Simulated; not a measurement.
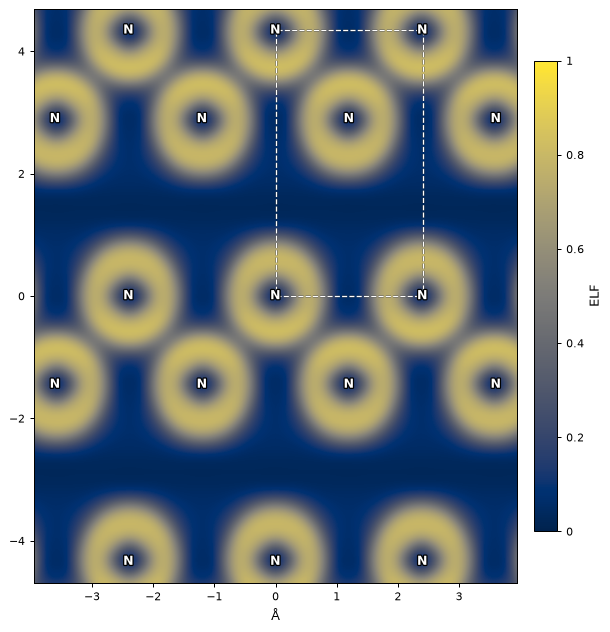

Figure 1: N. Electron localisation function on the (110) plane of the conventional cell.

Space group P6₃/mmc; a structure from a database of computed crystals, not necessarily the ambient phase.

Level of theory: DFT LDA, scalar-relativistic, plane waves, PAW.

Q: Interpret the plot.

A: Atoms in the plane: N. N–N (1.88 Å): the ELF peaks at about 0.80 in the valence shell of N, 0.6 Å from its nucleus, and drops to about 0.50 between the two atoms.

Q: Does the calculation make it a metal, or give it a gap?

A: It is gapless in this calculation (a metal or semimetal).

Timing: the LDA cell relaxation behind this (2 atoms in its input) took 22 s of wall time on one thread of Arm Neoverse V2, with a peak memory of 0.32 GiB. The host was shared, so the time is rough. The program was a development build.
